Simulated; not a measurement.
# LiSi (doublet): the correlation ladder at distance Si1–Li2 = 8.264 Å, aug-cc-pVDZ

How much of the correlation energy of LiSi (doublet) does each wave-function method recover here?

Method: aug-cc-pVDZ, core rule «outside noble gas», up to 6 orbitals frozen; program: unnamed code, Gaussian basis.

Plan: UHF; CCSD(T) on ROHF; CCSD(T) on UHF; BCCD(T) on ROHF; CCSDT(Q) on ROHF; CCSDT(Q) on UHF; Full CI; Full CI in the symmetry of the determinant.

68 further runs of the same task are left out: 40 for a known fault of the program, 21 that didn't finish, 7 set aside as unsound or not needed. Runs told in other sessions of the task aren't counted.

## (1) What is computed

The geometry derives from a PBE0/def2-TZVP stationary point (not a proven minimum). One bond is set to the value named and the two fragments are kept rigid.

2 atoms, charge 0, spin multiplicity 2.

Atoms are counted from 1 here; the program's logs count them from 0.

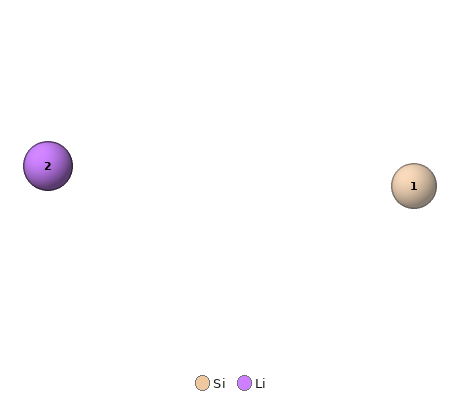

The geometry (silicon light orange, lithium purple); atoms are numbered from 1 in the order of the file.

Geometry (Å):

```xyz
2
charge 0, multiplicity 2
Si    0.0000    0.0000    0.0000
Li    0.0000    0.0000    8.2640
```

In the tables R marks a restricted open-shell determinant and U an unrestricted one; energies count from the table's Hartree-Fock row.

## (2) UHF

File in.yaml:

```yaml
crystal:
  periodic: [false, false, false]
  atoms:
    - {symbol: Si, position_ang: [0.000000, 0.000000, 0.000000]}
    - {symbol: Li, position_ang: [0.000000, 0.000000, 8.264000]}
basis:
  gaussian: {orbitals: aug-cc-pVDZ}
magnetization: {spin_polarized: true, initial_magnetization: 1}
hamiltonian: {xc: hf}
output: {orbitals: {seedname: orbitals}}
```

The run is started by

```bash
$ dft run in.yaml --threads 1 --pin off --events-out ev --progress --plain --max-ram 2393MiB
```

What it wrote:

```text
Functional definition: HF
  name "HF"
  cite "Fock, Z. Phys. 61, 126 (1930) doi:10.1007/BF01340294"
  parent pbe
  exchange = exact_x
  correlation = 0
478 factors; integrals over basis functions are off by at most 1.9e-4 eV
mean field evaluation 1: about -8061.0804 eV, gradient 4.8e0 eV
mean field evaluation 2: about -8061.0808 eV, gradient 4.8e0 eV
mean field evaluation 4: about -8062.2714 eV, gradient 4.8e-1 eV
mean field evaluation 8: about -8062.2811 eV, gradient 4.1e-2 eV
mean field evaluation 16: about -8062.2812 eV, gradient 5.9e-6 eV
mean field evaluation 32: about -8062.2812 eV, gradient 4.5e-3 eV
mean field evaluation 64: about -8062.2813 eV, gradient 2.0e-3 eV
mean field evaluation 96: about -8061.9441 eV, gradient 4.7e-1 eV
mean field evaluation 128: about -8061.9404 eV, gradient 4.8e-1 eV
mean field evaluation 160: about -8055.0576 eV, gradient 1.1e1 eV
mean field evaluation 192: about -8062.2812 eV, gradient 7.9e-4 eV
mean field evaluation 224: about -8062.2812 eV, gradient 1.0e-3 eV
mean field -8062.28129931 eV, -296.2833729389 hartree, gradient 2.2e-6 eV, S^2 1.763621; 4 other end points of the search recorded, 0 dependent functions left out
reference -8062.28129931 eV, -296.2833729389 hartree; 9, 8 occupied and 41, 42 virtual orbitals, 478 factors
Total energy: -8062.28129931 eV, -296.2833729389 hartree
```

Wall time 1.7 s (1 thread of Arm Neoverse V1, shared host).

From the report: ⟨S²⟩ of the determinant 1.764 (pure doublet: 0.75). The determinant of HF (⟨S²⟩ 1.76) is far from a pure spin state, so its energy mixes those of several spin states; that is harmless only where they are near-degenerate.

## (3) CCSD(T) on ROHF

File in.yaml:

```yaml
crystal:
  periodic: [false, false, false]
  atoms:
    - {symbol: Si, position_ang: [0.000000, 0.000000, 0.000000]}
    - {symbol: Li, position_ang: [0.000000, 0.000000, 8.264000]}
basis:
  gaussian: {orbitals: aug-cc-pVDZ}
magnetization: {spin_polarized: false, initial_magnetization: 1}
correlation: {method: ccsd_t, electrons: outside_noble_gas}
output: {forces: true}
```

Same command.

What it wrote (excerpt; [...] marks lines left out):

```text
Functional definition: HF
  name "HF"
  cite "Fock, Z. Phys. 61, 126 (1930) doi:10.1007/BF01340294"
  parent pbe
[...]
478 factors; integrals over basis functions are off by at most 1.9e-4 eV
[...]
mean field -8060.60258969 eV, -296.2216814983 hartree, gradient 3.0e-6 eV, S^2 0.750000; 12 other end points of the search recorded, 0 dependent functions left out
[...]
determinant -8060.60258969 eV, -296.2216814983 hartree, with singles and doubles -8062.99734301 eV, -296.3096870597 hartree
determinant -8060.60212784 eV, -296.2216645256 hartree, with singles and doubles -8062.99623608 eV, -296.3096463806 hartree
determinant -8059.22634485 eV, -296.1711054335 hartree, with singles and doubles -8063.08401109 eV, -296.3128720528 hartree
determinant -8059.22634485 eV, -296.1711054335 hartree, with singles and doubles -8063.08231593 eV, -296.3128097568 hartree
determinant -8057.27171539 eV, -296.0992741258 hartree, with no singles and doubles
[...]
unrestricted determinant -8062.28129931 eV, -296.2833729389 hartree, S^2 1.7636
6 core orbitals not correlated: weight in the atoms' cores, before any rotation towards them, 1.000 or more for the frozen orbitals, at most 0.000 for the correlated occupied ones
reference -8059.22634485 eV, -296.1711054335 hartree; 3, 2 occupied and 41, 42 virtual orbitals, 478 factors
second order -3.45837101 eV of doubles, -0.07791741 eV of singles
cycle   1  -4.84853028 eV  change    4.8e-7 eV  update   2.0e-6
[...]
cycle  14  -4.84852187 eV  change    1.4e-8 eV  update   9.3e-9
perturbative correction -0.08593058 eV, -0.0031578905 hartree
WARN: these amplitudes may be one of several solutions (largest doubles amplitude 0.11, level shift 5.34 eV)
[...]
Total energy: -8064.16079729 eV, -296.3524432161 hartree
Atom 0 at     0.000000     0.000000     0.000000 Å, force     0.000000    -0.000000    -0.002712 eV/Å
Atom 1 at     0.000000     0.000000     8.264000 Å, force     0.000000     0.000000     0.002712 eV/Å
Dipole moment:     0.000000     0.000000    -0.043115 e Å
```

Wall time 15 s (1 thread of Arm Neoverse V1, shared host).

From the report: correlation -4.9345 eV; T1 0.481; largest double amplitude 0.11. The report flags that the cluster equations may have other roots.

## (4) CCSD(T) on UHF

Changes to in.yaml since step 3:

```diff
@@ -7,3 +7,3 @@
   gaussian: {orbitals: aug-cc-pVDZ}
-magnetization: {spin_polarized: false, initial_magnetization: 1}
+magnetization: {spin_polarized: true, initial_magnetization: 1}
 correlation: {method: ccsd_t, electrons: outside_noble_gas}
```

Launched as before.

What it wrote (excerpt; [...] marks lines left out):

```text
Functional definition: HF
  name "HF"
  cite "Fock, Z. Phys. 61, 126 (1930) doi:10.1007/BF01340294"
  parent pbe
[...]
478 factors; integrals over basis functions are off by at most 1.9e-4 eV
[...]
mean field -8062.28129931 eV, -296.2833729389 hartree, gradient 1.4e-6 eV, S^2 1.763621; 30 other end points of the search recorded, 0 dependent functions left out
determinant -8062.28129931 eV, -296.2833729389 hartree, with singles and doubles -8064.08841940 eV, -296.3497833776 hartree
determinant -8062.28123444 eV, -296.2833705551 hartree, with singles and doubles -8064.08661216 eV, -296.3497169627 hartree
determinant -8061.95260530 eV, -296.2712936571 hartree, with singles and doubles -8063.72363110 eV, -296.3363776546 hartree
determinant -8061.95255832 eV, -296.2712919306 hartree, with singles and doubles -8063.72239725 eV, -296.3363323114 hartree
[...]
determinant -8061.95245760 eV, -296.2712882290 hartree, with singles and doubles -8063.73348160 eV, -296.3367396539 hartree
6 core orbitals not correlated: weight in the atoms' cores, before any rotation towards them, 1.000 or more for the frozen orbitals, at most 0.000 for the correlated occupied ones
reference -8062.28129931 eV, -296.2833729389 hartree; 3, 2 occupied and 41, 42 virtual orbitals, 478 factors
second order -1.26720551 eV of doubles, -0.00000000 eV of singles
cycle   1  -1.79931168 eV  change    2.2e-8 eV  update   2.1e-6
[...]
cycle   7  -1.79931058 eV  change   3.1e-10 eV  update  6.1e-10
perturbative correction -0.03513716 eV, -0.0012912667 hartree
[...]
Total energy: -8064.11574705 eV, -296.3507876499 hartree
Atom 0 at     0.000000     0.000000     0.000000 Å, force    -0.000000     0.000000     0.001088 eV/Å
Atom 1 at     0.000000     0.000000     8.264000 Å, force    -0.000000     0.000000    -0.001088 eV/Å
Dipole moment:    -0.000000    -0.000000     0.016961 e Å
```

It took 20 s on 1 thread of Arm Neoverse V1, shared host.

From the report: ⟨S²⟩ of the determinant 1.764 (pure doublet: 0.75); correlation -1.8344 eV; T1 0.009; largest double amplitude 0.07. The determinant of CCSD(T) (⟨S²⟩ 1.76) is far from a pure spin state, so its energy mixes those of several spin states; high orders of coupled cluster remove much of that, low ones don't.

## (5) BCCD(T) on ROHF

File in.yaml:

```yaml
crystal:
  periodic: [false, false, false]
  atoms:
    - {symbol: Si, position_ang: [0.000000, 0.000000, 0.000000]}
    - {symbol: Li, position_ang: [0.000000, 0.000000, 8.264000]}
basis:
  gaussian: {orbitals: aug-cc-pVDZ}
magnetization: {spin_polarized: false, initial_magnetization: 1}
correlation: {method: bccd_t, electrons: outside_noble_gas}
```

The command is unchanged.

What it wrote (excerpt; [...] marks lines left out):

```text
Functional definition: HF
  name "HF"
  cite "Fock, Z. Phys. 61, 126 (1930) doi:10.1007/BF01340294"
  parent pbe
[...]
478 factors; integrals over basis functions are off by at most 1.9e-4 eV
[...]
mean field -8060.60258969 eV, -296.2216814983 hartree, gradient 3.0e-6 eV, S^2 0.750000; 12 other end points of the search recorded, 0 dependent functions left out
[...]
determinant -8060.60258969 eV, -296.2216814983 hartree, with singles and doubles -8062.99734301 eV, -296.3096870597 hartree
determinant -8060.60212784 eV, -296.2216645256 hartree, with singles and doubles -8062.99623608 eV, -296.3096463806 hartree
determinant -8059.22634485 eV, -296.1711054335 hartree, with singles and doubles -8063.08401109 eV, -296.3128720528 hartree
determinant -8059.22634485 eV, -296.1711054335 hartree, with singles and doubles -8063.08231593 eV, -296.3128097568 hartree
determinant -8057.27171539 eV, -296.0992741258 hartree, with no singles and doubles
[...]
determinant -8058.82141561 eV, -296.1562245584 hartree, with singles and doubles -8063.10103091 eV, -296.3134975197 hartree
determinant -8058.82141561 eV, -296.1562245584 hartree, with singles and doubles -8064.07578455 eV, -296.3493190555 hartree
unrestricted determinant -8062.28129931 eV, -296.2833729389 hartree, S^2 1.7636
6 core orbitals not correlated: weight in the atoms' cores, before any rotation towards them, 1.000 or more for the frozen orbitals, at most 0.000 for the correlated occupied ones
reference -8059.22634485 eV, -296.1711054335 hartree; 3, 2 occupied and 41, 42 virtual orbitals, 478 factors
second order -3.45837101 eV of doubles, -0.07791741 eV of singles
cycle   1  -5.19053743 eV  change   -3.4e-1 eV  update   1.0e-1
[...]
cycle  19  -4.85214167 eV  change    8.9e-8 eV  update   1.3e-6
perturbative correction -0.03670114 eV, -0.0013487421 hartree
WARN: these amplitudes may be one of several solutions (largest doubles amplitude 0.06, level shift 5.34 eV)
Total energy: -8064.11518767 eV, -296.3507670932 hartree
```

Run time: 14 s. Hardware: 1 thread of Arm Neoverse V1, shared host.

From the report: correlation -4.8888 eV; largest double amplitude 0.06. The report flags that the cluster equations may have other roots.

## (6) CCSDT(Q) on ROHF

Changes to in.yaml since step 5:

```diff
@@ -8,2 +8,2 @@
 magnetization: {spin_polarized: false, initial_magnetization: 1}
-correlation: {method: bccd_t, electrons: outside_noble_gas}
+correlation: {method: ccsdt_q, electrons: outside_noble_gas}
```

Launched as before.

What it wrote (excerpt; [...] marks lines left out):

```text
Functional definition: HF
  name "HF"
  cite "Fock, Z. Phys. 61, 126 (1930) doi:10.1007/BF01340294"
  parent pbe
[...]
819 factors; integrals over basis functions are off by at most 1.7e-7 eV
[...]
mean field -8060.60258986 eV, -296.2216815047 hartree, gradient 3.0e-6 eV, S^2 0.750000; 12 other end points of the search recorded, 0 dependent functions left out
[...]
determinant -8060.60258986 eV, -296.2216815047 hartree, with singles and doubles -8062.99734600 eV, -296.3096871697 hartree
determinant -8060.60212799 eV, -296.2216645313 hartree, with singles and doubles -8062.99624154 eV, -296.3096465814 hartree
determinant -8059.22634468 eV, -296.1711054274 hartree, with singles and doubles -8063.08364084 eV, -296.3128584463 hartree
determinant -8059.22634468 eV, -296.1711054274 hartree, with singles and doubles -8063.08231742 eV, -296.3128098118 hartree
[...]
determinant -8058.82141550 eV, -296.1562245541 hartree, with singles and doubles -8063.10103085 eV, -296.3134975174 hartree
determinant -8058.82141550 eV, -296.1562245541 hartree, with singles and doubles -8064.07578480 eV, -296.3493190644 hartree
unrestricted determinant -8062.28129956 eV, -296.2833729481 hartree, S^2 1.7636
6 core orbitals not correlated: weight in the atoms' cores, before any rotation towards them, 1.000 or more for the frozen orbitals, at most 0.000 for the correlated occupied ones
reference -8059.22634468 eV, -296.1711054274 hartree; 3, 2 occupied and 41, 42 virtual orbitals, 819 factors
second order -3.45838232 eV of doubles, -0.07791743 eV of singles
cycle   1  -2.69950975 eV  change   -8.6e-1 eV  update   1.6e-1
[...]
cycle  74  -4.89310916 eV  change   -4.0e-7 eV  update   1.3e-7
perturbative correction -0.02147758 eV, -0.0007892863 hartree
WARN: the results are in doubt because among natural orbitals the method converges to other amplitudes
Total energy: -8064.14093142 eV, -296.3517131585 hartree
In doubt: among natural orbitals the method converges to other amplitudes
```

It took 65 s on 1 thread of Arm Neoverse V1, shared host; peak memory 0.27 GiB.

From the report: correlation -4.9146 eV; T1 0.305; largest double amplitude 0.66. Mind the lines of doubt at the end of the log.

(Part 1 of 2 ends here.)
